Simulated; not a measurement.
## H_F in NaAsF6 (R-3), charge −1

Wanted: the geometry of H_F at charge −1 in NaAsF6 (R-3), and the states that it brings. We take a cell of 64 host atoms with 1 F taken out and 1 H put in.

Method: plane-wave PAW DFT, PBEsol; relaxation and single points of a defect supercell at fixed charge in a uniform background.

## 1. The starting structure

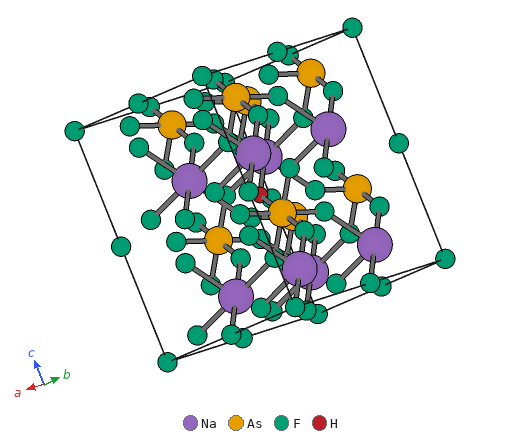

The starting structure, seen slightly off an axis (sodium purple, arsenic orange, fluorine teal, hydrogen red). Bonds to atoms that aren't drawn are left out. Some periodic images of atoms are drawn too.

The cell holds 64 atoms: 8 Na, 8 As, 47 F and 1 H. Cell: a = 11.316 Å, b = 11.316 Å, c = 11.316 Å, α = 56.8°, β = 56.8°, γ = 56.8°. It derives from NaAsF6 (space group R-3). Nearest the centre at fractional (0.448, 0.341, 0.605): H12 at 0.00 Å, As58 at 1.75 Å, Na9 at 2.32 Å, F21 at 2.47 Å, F35 at 2.47 Å, F30 at 2.48 Å, F48 at 2.48 Å, F47 at 3.26 Å. The cell carries charge −1.

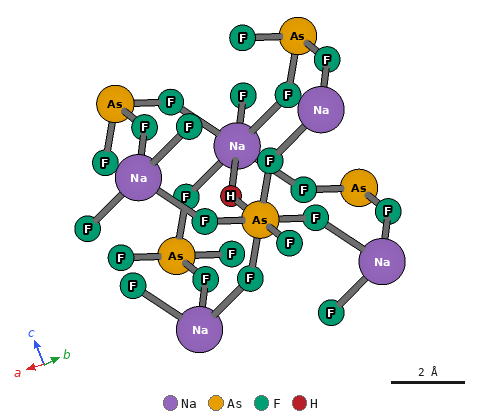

The atoms within 5 Å of the centre.

As a file:

```xyz
64
Lattice="5.3804 3.1064 9.4577 -5.3804 3.1064 9.4577 0.0000 -6.2128 9.4577" Properties=species:S:1:pos:R:3 pbc="T T T"
Na    0.0000    0.0000    7.0933
As    0.0000    0.0000    0.0000
F    -1.8469   -0.3999    8.4471
F     0.5771    1.7994    8.4471
F     1.2698   -1.3995    8.4471
F     1.8469    0.3999    5.7396
F    -0.5771   -1.7994    5.7396
F    -1.2698    1.3995    5.7396
Na    0.0000   -3.1064   11.8222
As    0.0000   -3.1064    4.7289
F    -1.8469   -3.5063   13.1759
H     0.5771   -1.3070   13.1759
F     1.2698   -4.5059   13.1759
F     1.8469   -2.7065   10.4684
F    -0.5771   -4.9058   10.4684
F    -1.2698   -1.7069   10.4684
Na   -2.6902    1.5532   11.8222
As   -2.6902    1.5532    4.7289
F    -4.5371    1.1533   13.1759
F    -2.1131    3.3526   13.1759
F    -1.4205    0.1537   13.1759
F    -0.8433    1.9531   10.4684
F    -3.2674   -0.2462   10.4684
F    -3.9600    2.9527   10.4684
Na   -2.6902   -1.5532   16.5510
As   -2.6902   -1.5532    9.4577
F    -4.5371   -1.9531   17.9048
F    -2.1131    0.2462   17.9048
F    -1.4205   -2.9527   17.9048
F    -0.8433   -1.1533   15.1973
F    -3.2674   -3.3526   15.1973
F    -3.9600   -0.1537   15.1973
Na    2.6902    1.5532   11.8222
As    2.6902    1.5532    4.7289
F     0.8433    1.1533   13.1759
F     3.2674    3.3526   13.1759
F     3.9600    0.1537   13.1759
F     4.5371    1.9531   10.4684
F     2.1131   -0.2462   10.4684
F     1.4205    2.9527   10.4684
Na    2.6902   -1.5532   16.5510
As    2.6902   -1.5532    9.4577
F     0.8433   -1.9531   17.9048
F     3.2674    0.2462   17.9048
F     3.9600   -2.9527   17.9048
F     4.5371   -1.1533   15.1973
F     2.1131   -3.3526   15.1973
F     1.4205   -0.1537   15.1973
Na    0.0000    3.1064   16.5510
As    0.0000    3.1064    9.4577
F    -1.8469    2.7065   17.9048
F     0.5771    4.9058   17.9048
F     1.2698    1.7069   17.9048
F     1.8469    3.5063   15.1973
F    -0.5771    1.3070   15.1973
F    -1.2698    4.5059   15.1973
Na    0.0000    0.0000   21.2799
As    0.0000    0.0000   14.1866
F    -1.8469   -0.3999   22.6337
F     0.5771    1.7994   22.6337
F     1.2698   -1.3995   22.6337
F     1.8469    0.3999   19.9262
F    -0.5771   -1.7994   19.9262
F    -1.2698    1.3995   19.9262
```

Screening for the image-charge correction: ε∞ = 1.84, ε0 = (3.75, 3.75, 3.97), from a response run on this crystal (DFPT, PBEsol) at that run's own cell.

The cell's shortest repeat is 10.8 Å.

The total moment is held at 1 μB.

## 2. Geometry, PBEsol

Each atom starts 0.05 Å or so off its site in a random direction. Forces are taken at one point at (¼, ¼, ¼). The cell holds 1 electron more than the neutral one, with a uniform background that keeps it neutral on the whole. The electron count is odd, so at least one spin is unpaired; this run locks the moment at 1 μB.

File qm1_M1.relax/input.yaml:

```yaml
crystal:
  lattice:
    - [2.69022028, 1.5531994, 4.72887129]
    - [-2.69022028, 1.5531994, 4.72887129]
    - [0.0, -3.10639881, 4.72887129]
  atoms:
    - { symbol: Na, position: [0.5, 0.5, 0.5] }
    - { symbol: As, position: [0.0, 0.0, 0.0] }
    - { symbol: F, position: [0.20925156, 0.895778, 0.68124526] }
    - { symbol: F, position: [0.895778, 0.68124526, 0.20925156] }
    - { symbol: F, position: [0.68124526, 0.20925156, 0.895778] }
    - { symbol: F, position: [0.79074844, 0.104222, 0.31875474] }
    - { symbol: F, position: [0.104222, 0.31875474, 0.79074844] }
    - { symbol: F, position: [0.31875474, 0.79074844, 0.104222] }
  supercell: [2, 2, 2]
  defects: [{ substitution: { at: 11, symbol: H } }]
total_charge: -1
basis:
  ecutwfc: 420
  xc_grid: 2
hamiltonian:
  xc: pbesol
kpoints:
  mp_grid: { grid: [1, 1, 1], shift: [0.25, 0.25, 0.25] }
magnetization:
  spin_polarized: true
  initial_magnetization: 1
  spin_locking: { lock_magnetization: hard }
scf:
  occupations: { method: fixed }
  max_iter: 80
output:
  forces: true
  charged_corrections: { epsilon: 1.84, static_epsilon: [3.75, 3.75, 3.97] }
relax:
  f_tol: 0.02
  max_steps: 80
  random_displacement: { amplitude: 0.05, seed: 2464 }
checkpoint:
  write: "../qm1_M1.relax.run"
  compress: false
  write_wavefunctions: true
  write_every: 100000
```

Command:

```console
$ dft run input.yaml --threads 4 --pin off --max-ram 7536MiB --backend cpu --events-out ev --progress --plain --runs-dir out
```

Numbers of over 12 decimals in the logs are rounded to 6 here.

Log:

```text
[... repeated set-up lines and file paths are left out, and long positions are rounded to six places ...]
Engine: dft, aarch64-unknown-linux-gnu
Pseudopotentials: kind: paw
Pseudopotential: Na, paw, valence charge 9, recommended cutoff 420 eV (normal), Na.paw
Pseudopotential: As, paw, valence charge 15, recommended cutoff 420 eV (normal), As.paw
Pseudopotential: F, paw, valence charge 7, recommended cutoff 420 eV (normal), F.paw
Pseudopotential: H, paw, valence charge 1, recommended cutoff 420 eV (normal), H.paw
Functional definition: PBEsol
  exchange = pbesol_x
  correlation = pbesol_c
Crystal: 64 atoms, lattice volume = 948.449 Å³
Basis set: ecut = 420 eV, 18487 PW (Γ), exchange–correlation on 160×160×160 points (8 copies of the dense FFT grid, shifted against one another)
Bands: 326, of which v1, the nominal top of the filled ones, is band 262 counted from 1 (261 counted from 0)
Symmetry: 1 space group operations
k-points: 1
Non-local potential: Na, projectors of the file, l = 0: 3, l = 1: 2, l = 2: 1
Non-local potential: As, projectors of the file, l = 0: 2, l = 1: 2, l = 2: 3, l = 3: 1
Non-local potential: F, projectors of the file, l = 0: 2, l = 1: 2, l = 2: 1
Non-local potential: H, projectors of the file, l = 0: 2, l = 1: 1
PAW form: soft (Blöchl's): semilocal exchange-correlation on the pseudo side does not see the compensation charge
PAW frozen core: Na, regenerated for the run's functional, and the local potential with it (the file was generated under x = pbe(κ = 0.804, μ = 0.219515), c = pbe(β = 0.066725))
PAW frozen core: As, regenerated for the run's functional, and the local potential with it (the file was generated under x = pbe(κ = 0.804, μ = 0.219515), c = pbe(β = 0.066725))
PAW frozen core: F, regenerated for the run's functional, and the local potential with it (the file was generated under x = pbe(κ = 0.804, μ = 0.219515), c = pbe(β = 0.066725))
PAW one-centre angular grid: Na, 110 points (default); XC on 64 Gauss nodes
PAW one-centre angular grid: As, 590 points (default); XC on 64 Gauss nodes
PAW one-centre angular grid: F, 110 points (default); XC on 64 Gauss nodes
PAW one-centre angular grid: H, 110 points (default); XC on 64 Gauss nodes
Initial density: superposition of atomic densities (chi_scale 0.1, normalization cell, long waves kept (reshape's long-wave potential 0.30 eV rms))
Starting moments: Σ|m| = 1 μB on 64 of 64 sites
Initial wavefunctions: pseudopotential atomic-orbital guess
Functional: x = pbesol(κ = 0.804, μ = 0.123457), c = pbesol(β = 0.046)
SCF iter   1: F=—  HF=-87990.507036 eV  |F-HF|=—  |Δ(HF+E_count)|=         —  Δρ=4.90e-2 (↑4.84e-2 ↓4.90e-2)  dr2=6.17e1  dr2_m=1.86e-1  M=1.000 μB ∫|m|=1.099 μB  β_m=0.30  ethr=3.10e-3  ⟨swp⟩=4.0  Hψ=1952  notcnv=0  defer=124
preconditioner: auto → Resta (q_TF=auto, 2.471 Å⁻¹)  ε∞=2.8  [insulator: Δε(μ)=1.327 eV  Ē_g=17.491 eV  n_scr=246 (ndim 8)  ℏωp=23.5 eV  f_vac=0.244  ε∞_Penn≈2.8]
spin=Collinear: Resta preconditioning applied to the charge; magnetization (m = ρ↑ − ρ↓) channel mixes plain (no charge-response kernel on spin).
SCF iter   2: F=—  HF=-87973.275308 eV  |F-HF|=—  |Δ(HF+E_count)|=    1.72e1  Δρ=3.03e-2 (↑2.97e-2 ↓3.03e-2)  dr2=2.64e1  dr2_m=7.97e-2  M=1.000 μB ∫|m|=1.069 μB  β_m=0.53  ethr=3.10e-3  ⟨swp⟩=2.5  Hψ=1239  notcnv=0  defer=114
SCF iter   3: F=—  HF=-87962.038318 eV  |F-HF|=—  |Δ(HF+E_count)|=    1.12e1  Δρ=1.09e-2 (↑1.09e-2 ↓7.72e-3)  dr2=3.15e0  dr2_m=1.49e-1  M=1.000 μB ∫|m|=1.108 μB  β_m=0.58  ethr=3.10e-3  ⟨swp⟩=3.0  Hψ=1240  notcnv=0  defer=116
SCF iter   4: F=—  HF=-87960.873917 eV  |F-HF|=—  |Δ(HF+E_count)|=    1.16e0  Δρ=4.19e-3 (↑4.19e-3 ↓3.31e-3)  dr2=6.95e-1  dr2_m=2.74e-2  M=1.000 μB ∫|m|=1.084 μB  β_m=0.72  ethr=6.03e-4  ⟨swp⟩=2.0  Hψ=1143  notcnv=0  defer=114
SCF iter   5: F=—  HF=-87960.670740 eV  |F-HF|=—  |Δ(HF+E_count)|=   2.03e-1  Δρ=4.28e-3 (↑4.28e-3 ↓1.68e-3)  dr2=3.97e-1  dr2_m=2.68e-2  M=1.000 μB ∫|m|=1.072 μB  β_m=0.61  ethr=1.33e-4  ⟨swp⟩=2.0  Hψ=1211  notcnv=0  defer=125
SCF iter   6: F=—  HF=-87960.622498 eV  |F-HF|=—  |Δ(HF+E_count)|=   4.82e-2  Δρ=1.64e-3 (↑1.64e-3 ↓7.36e-4)  dr2=5.75e-2  dr2_m=4.37e-3  M=1.000 μB ∫|m|=1.066 μB  β_m=0.62  ethr=7.60e-5  ⟨swp⟩=2.5  Hψ=990  notcnv=0  defer=125
SCF iter   7: F=—  HF=-87960.618751 eV  |F-HF|=—  |Δ(HF+E_count)|=   3.75e-3  Δρ=5.68e-4 (↑5.68e-4 ↓4.07e-4)  dr2=8.56e-3  dr2_m=3.37e-4  M=1.000 μB ∫|m|=1.064 μB  β_m=0.71  ethr=1.10e-5  ⟨swp⟩=2.0  Hψ=955  notcnv=0  defer=125
SCF iter   8: F=—  HF=-87960.620882 eV  |F-HF|=—  |Δ(HF+E_count)|=   2.13e-3  Δρ=1.63e-4 (↑1.63e-4 ↓1.47e-4)  dr2=7.96e-4  dr2_m=1.36e-5  M=1.000 μB ∫|m|=1.064 μB  β_m=0.68  ethr=1.64e-6  ⟨swp⟩=2.0  Hψ=955  notcnv=0  defer=125
SCF iter   9: F=—  HF=-87960.621127 eV  |F-HF|=—  |Δ(HF+E_count)|=   2.44e-4  Δρ=9.10e-5 (↑9.10e-5 ↓5.14e-5)  dr2=1.86e-4  dr2_m=1.22e-5  M=1.000 μB ∫|m|=1.064 μB  β_m=0.75  ethr=1.52e-7  ⟨swp⟩=2.0  Hψ=1019  notcnv=0  defer=125
SCF iter  10: F=—  HF=-87960.621266 eV  |F-HF|=—  |Δ(HF+E_count)|=   1.40e-4  Δρ=3.27e-5 (↑3.25e-5 ↓3.27e-5)  dr2=2.74e-5  dr2_m=5.14e-8  M=1.000 μB ∫|m|=1.064 μB  β_m=0.69  ethr=3.55e-8  ⟨swp⟩=2.0  Hψ=981  notcnv=0  defer=125
SCF iter  11: F=—  HF=-87960.621282 eV  |F-HF|=—  |Δ(HF+E_count)|=   1.55e-5  Δρ=1.25e-5 (↑1.25e-5 ↓8.69e-6)  dr2=3.76e-6  dr2_m=1.63e-7  M=1.000 μB ∫|m|=1.064 μB  β_m=0.76  ethr=1.91e-9  ⟨swp⟩=4.0  Hψ=1738  notcnv=0
SCF iter  12: F=-87960.621287 eV  HF=-87960.621286 eV  |F-HF|=3.46e-7  |Δ(HF+E_count)|=   4.59e-6  Δρ=4.66e-6 (↑4.66e-6 ↓4.09e-6)  dr2=5.43e-7  dr2_m=1.26e-8  M=1.000 μB ∫|m|=1.064 μB  ethr=7.18e-10  ⟨swp⟩=3.0  Hψ=1690  notcnv=0
SCF 1 converged in 12 iterations: F = -87960.621287 eV  dr2 = 5.43e-7
  greatest PAW one-centre occupation: 1.000 electrons in one spin orbital (limit 2), on the As atom at site 41 (counted from 0), in its partial waves of l = 2
relax step   1: F+E_penalty+E_count = -87960.62128677 eV  Δ(F+E_penalty+E_count) = +0.000e0 eV  max|allowed force component| = 3.843e0 eV/Å  Δτ_max = 0.0000 Å  (12 SCF iters, dr2 threshold 1.00e-5 eV, accepted)
[... the SCF cycles and remarks between the steps are left out from here to the last step ...]
relax step   2: F+E_penalty+E_count = -87961.97720051 eV  Δ(F+E_penalty+E_count) = -1.356e0 eV  max|allowed force component| = 2.331e0 eV/Å  Δτ_max = 0.1925 Å  (7 SCF iters, dr2 threshold 1.00e-4 eV, accepted)
relax step   3: F+E_penalty+E_count = -87962.54295530 eV  Δ(F+E_penalty+E_count) = -5.658e-1 eV  max|allowed force component| = 4.566e-1 eV/Å  Δτ_max = 0.0710 Å  (7 SCF iters, dr2 threshold 1.00e-4 eV, accepted)
[...]
SCF iter   1: F=—  HF=-87962.636176 eV  |F-HF|=—  |Δ(HF+E_count)|=         —  Δρ=1.41e-3 (↑1.41e-3 ↓1.18e-3)  dr2=3.55e-2  dr2_m=2.45e-3  M=1.000 μB ∫|m|=1.067 μB  β_m=0.30  ethr=6.46e-5  ⟨swp⟩=4.0  Hψ=1232  notcnv=0  defer=122
SCF iter   2: F=—  HF=-87962.630720 eV  |F-HF|=—  |Δ(HF+E_count)|=   5.46e-3  Δρ=8.25e-4 (↑8.03e-4 ↓8.25e-4)  dr2=1.00e-2  dr2_m=3.68e-4  M=1.000 μB ∫|m|=1.067 μB  β_m=0.45  ethr=6.79e-6  ⟨swp⟩=2.0  Hψ=703  notcnv=0  defer=125
SCF iter   3: F=—  HF=-87962.628427 eV  |F-HF|=—  |Δ(HF+E_count)|=   2.29e-3  Δρ=2.86e-4 (↑2.68e-4 ↓2.86e-4)  dr2=1.18e-3  dr2_m=7.12e-6  M=1.000 μB ∫|m|=1.067 μB  β_m=0.54  ethr=1.91e-6  ⟨swp⟩=2.0  Hψ=875  notcnv=0  defer=120
SCF iter   4: F=—  HF=-87962.628148 eV  |F-HF|=—  |Δ(HF+E_count)|=   2.78e-4  Δρ=8.65e-5 (↑8.65e-5 ↓5.49e-5)  dr2=1.33e-4  dr2_m=8.93e-6  M=1.000 μB ∫|m|=1.067 μB  β_m=0.56  ethr=2.26e-7  ⟨swp⟩=2.0  Hψ=871  notcnv=0  defer=114
SCF iter   5: F=—  HF=-87962.628146 eV  |F-HF|=—  |Δ(HF+E_count)|=   1.75e-6  Δρ=3.57e-5 (↑3.57e-5 ↓2.08e-5)  dr2=2.11e-5  dr2_m=2.16e-6  M=1.000 μB ∫|m|=1.067 μB  β_m=0.58  ethr=2.55e-8  ⟨swp⟩=2.0  Hψ=1031  notcnv=0  defer=114
SCF iter   6: F=—  HF=-87962.628306 eV  |F-HF|=—  |Δ(HF+E_count)|=   1.60e-4  Δρ=1.17e-5 (↑1.17e-5 ↓1.03e-5)  dr2=2.71e-6  dr2_m=1.80e-7  M=1.000 μB ∫|m|=1.067 μB  β_m=0.65  ethr=4.03e-9  ⟨swp⟩=2.0  Hψ=998  notcnv=0  defer=114
SCF iter   7: F=—  HF=-87962.628307 eV  |F-HF|=—  |Δ(HF+E_count)|=   1.04e-6  Δρ=4.10e-6 (↑4.10e-6 ↓3.17e-6)  dr2=3.39e-7  dr2_m=1.31e-8  M=1.000 μB ∫|m|=1.067 μB  β_m=0.66  ethr=5.19e-10  ⟨swp⟩=2.0  Hψ=1041  notcnv=0  defer=114
iter 8 did not close the SCF: its close was put off for a magnetic moment that had not settled (scf_convergence_deferred on its scf_iter line)
SCF iter   8: F=-87962.628307 eV  HF=-87962.628307 eV  |F-HF|=3.15e-8  |Δ(HF+E_count)|=   1.72e-7  Δρ=1.37e-6 (↑1.37e-6 ↓1.14e-6)  dr2=4.61e-8  dr2_m=9.40e-10  M=1.000 μB ∫|m|=1.067 μB  β_m=0.72  ethr=1.91e-11  ⟨swp⟩=3.0  Hψ=1686  notcnv=0
iter 9 did not close the SCF: its close was put off for a magnetic moment that had not settled (scf_convergence_deferred on its scf_iter line)
SCF iter   9: F=-87962.628307 eV  HF=-87962.628307 eV  |F-HF|=4.42e-9  |Δ(HF+E_count)|=   4.59e-8  Δρ=8.33e-7 (↑8.33e-7 ↓4.27e-7)  dr2=1.26e-8  dr2_m=8.38e-10  M=1.000 μB ∫|m|=1.067 μB  β_m=0.64  ethr=8.82e-12  ⟨swp⟩=1.0  Hψ=1689  notcnv=0
SCF iter  10: F=-87962.628307 eV  HF=-87962.628307 eV  |F-HF|=6.11e-10  |Δ(HF+E_count)|=   2.08e-9  Δρ=3.04e-7 (↑3.04e-7 ↓1.78e-7)  dr2=1.68e-9  dr2_m=1.54e-10  M=1.000 μB ∫|m|=1.067 μB  ethr=2.40e-12  ⟨swp⟩=1.0  Hψ=1693  notcnv=0
SCF 11 converged in 10 iterations: F = -87962.628307 eV  dr2 = 1.68e-9
relax step  11: F+E_penalty+E_count = -87962.62830731 eV  Δ(F+E_penalty+E_count) = -5.421e-4 eV  max|allowed force component| = 1.433e-2 eV/Å  Δτ_max = 0.0201 Å  (10 SCF iters, accepted)
NSCF: frozen V_eff on 1 k-points
the band table was solved once a step of the walk had ended and its energy, with any forces and stress, was formed, with the checks that follow a solve (2599 applications of the Hamiltonian). They found nothing against the state; [...]
SCF converged after 10 iterations
Stability checked in part: among states of this total moment the steps that led to this state did not find it unstable. No probe was made; neither looks for a lower state of another moment (fixed_total_moment; see scf.lower_state_search)
Magnetization: 1.0000 μB (262.0000 up, 261.0000 down)
Absolute magnetization: 1.0294 μB (∫|ρ↑−ρ↓|, with the PAW one-centre terms)
Spin contamination: 0.0001 ħ² per cell (⟨S²⟩ above its minimum at these occupations)
Per-site moments (μB) at R_I (Å): [(0.00253723, 0.951598), (0.032182, 0.729235), (0.012137, 0.728952), [... 61 left out ...]
Free energy (F): -87962.628307 eV
Harris-Foulkes:  -87962.628307 eV  (|F-HF|=6.11e-10)
Internal energy: -87962.628307 eV  (E = F + TS)
E sigma→0 (E₀):  -87962.628307 eV
Fermi energy:    4.261057 (↑ 4.261057, ↓ -0.585509) eV
--- Per-component energies (eV) ---
  E_band       = -7457.220461
  E_kinetic    = 11498.184033
  E_local      = -67021.855490  (includes V_loc(G=0)·N_el)
  E_nonlocal   = -883.044137
  E_hartree    = 28203.503845
  E_xc         = -4617.756571
  E_vxc        = -5781.096169  (∫ρ·V_xc dr)
  E_paw        = -25547.423525  (= ΣΔE_a)
  E_vpaw       = -1676.510867  (= ΣTr[D̂ρ^β])
  E_aug_tail   = 0.094595  (compensation charges beyond the density's cutoff)
  E_ewald      = -29604.494841
  E_core_change = 10.163784  (= ΣΔE_core)
  E_smearing   = -0.000000  (= −TS)
  E_closure    = -0.000000  (closes the sum)
  E_deformation_potential = -9.308578  (in the stress; not in F)
  Σ components = -87962.628307   (vs F -87962.628307, Δ=0.00e0)
--- Forces (eV/Å), atoms counted from 1 ---
  atom   1  Na    -0.00204529    -0.00192898     0.00296256
  atom   2  As     0.00153977    -0.01433246    -0.00771586
  [... 6 atoms left out ...]
  atom   9  Na     0.00157039    -0.00035839    -0.00478679
  [... 1 atom left out ...]
  atom  11  F     -0.00304438    -0.00140257     0.00906800
  atom  12  H      0.00196633    -0.00141620    -0.00447217
  atom  13  F      0.00394224    -0.00049017     0.00323560
  [... 7 atoms left out ...]
  atom  21  F     -0.00875598     0.00386478    -0.00657290
  [... 8 atoms left out ...]
  atom  30  F     -0.00320537    -0.00268005     0.00746317
  [... 4 atoms left out ...]
  atom  35  F      0.00597678     0.00508331    -0.00185989
  [... 11 atoms left out ...]
  atom  47  F      0.00007811    -0.00303421    -0.00384562
  atom  48  F      0.00190963    -0.00097020     0.00091495
  [... 9 atoms left out ...]
  atom  58  As     0.00398915    -0.00319248     0.00247036
  [... 6 atoms left out ...]
  max |Σ_I F_I| component: 6.23e-6 eV/Å
--- Charged-cell corrections in eV (Makov–Payne, q = -1.000 e, ε = [3.750, 3.750, 3.970]) ---
  F (periodic)     = -87962.628307  (uncorrected; the corrections below are reported, never added to it)
  E_corr1          = +0.553618  (monopole, q²α_M/2ε̄L, of the cell on which ε is isotropic)
  F Makov-Payne    = -87962.074690  (F + E_corr1; no measured alignment; for a localised charge, not one spread in a band: unchecked)
  no potential alignment in this run, which stands beside a crystal: run the host's input off dft write-host-input, and read the two finished runs by dft place-levels (neither reads a slab, a wire or a sheet, whose cell leaves a vacuum)
--- Band table (eV) ---
  k-point 0 ↑: bands = ["-47.7970", "-47.5445", "-47.5320", "-47.5316", [... 318 left out ...] "13.5267", "13.5953", "13.6174", "13.6484"]
  k-point 0 ↓: bands = ["-47.7946", "-47.5423", "-47.5299", "-47.5294", [... 318 left out ...] "13.5439", "13.6182", "13.6376", "13.6674"]
--- Relaxed structure (11 steps of the walk, 11 accepted, 0 SCFs on fresh bases) ---
  F+E_penalty+E_count = -87962.62830731 eV   max|allowed force component| = 1.433e-2 eV/Å
  atoms:
    - { symbol: Na, position: [0.252293, 0.251254, 0.248583] }
    - { symbol: As, position: [-0.012402, -0.009628, 0.013059] }
    [... 6 atoms left out ...]
    - { symbol: Na, position: [0.216362, 0.238771, 0.769132] }
    [... 1 atom left out ...]
    - { symbol: F, position: [0.115296, 0.443307, 0.834977] }
    - { symbol: H, position: [0.465927, 0.349804, 0.600118] }
    - { symbol: F, position: [0.345958, 0.117770, 0.926825] }
    [... 7 atoms left out ...]
    - { symbol: F, position: [0.344367, 0.594633, 0.449044] }
    [... 8 atoms left out ...]
    - { symbol: F, position: [0.398243, 0.555735, 0.658956] }
    [... 4 atoms left out ...]
    - { symbol: F, position: [0.615174, 0.438607, 0.341060] }
    [... 11 atoms left out ...]
    - { symbol: F, position: [0.559754, 0.161598, 0.886736] }
    - { symbol: F, position: [0.669811, 0.399838, 0.550728] }
    [... 9 atoms left out ...]
    - { symbol: As, position: [0.505145, 0.490910, 0.504305] }
    [... 6 atoms left out ...]
```

Run time: 5.2 min. Hardware: 4 threads of Arm Neoverse V1, shared host; peak memory 3.6 GiB.

[end of part 1 of 2]

[Logs are printed without paths, hosts, clocks, repeated set-up lines and the standing remarks that a program may print on its own settings, such as how far it seeks lower states.]

[Hosts, paths, dates, database ids (printed as entryN), source tags and the programs' standing remarks are cut or masked in the printed files.]

[A defect's name tells the site on which it was built; relaxed atoms can leave that site.]

[For some hosts the program warned that the k-mesh of the response run may be too coarse for force constants and the static dielectric constant; such warnings are not shown here.]
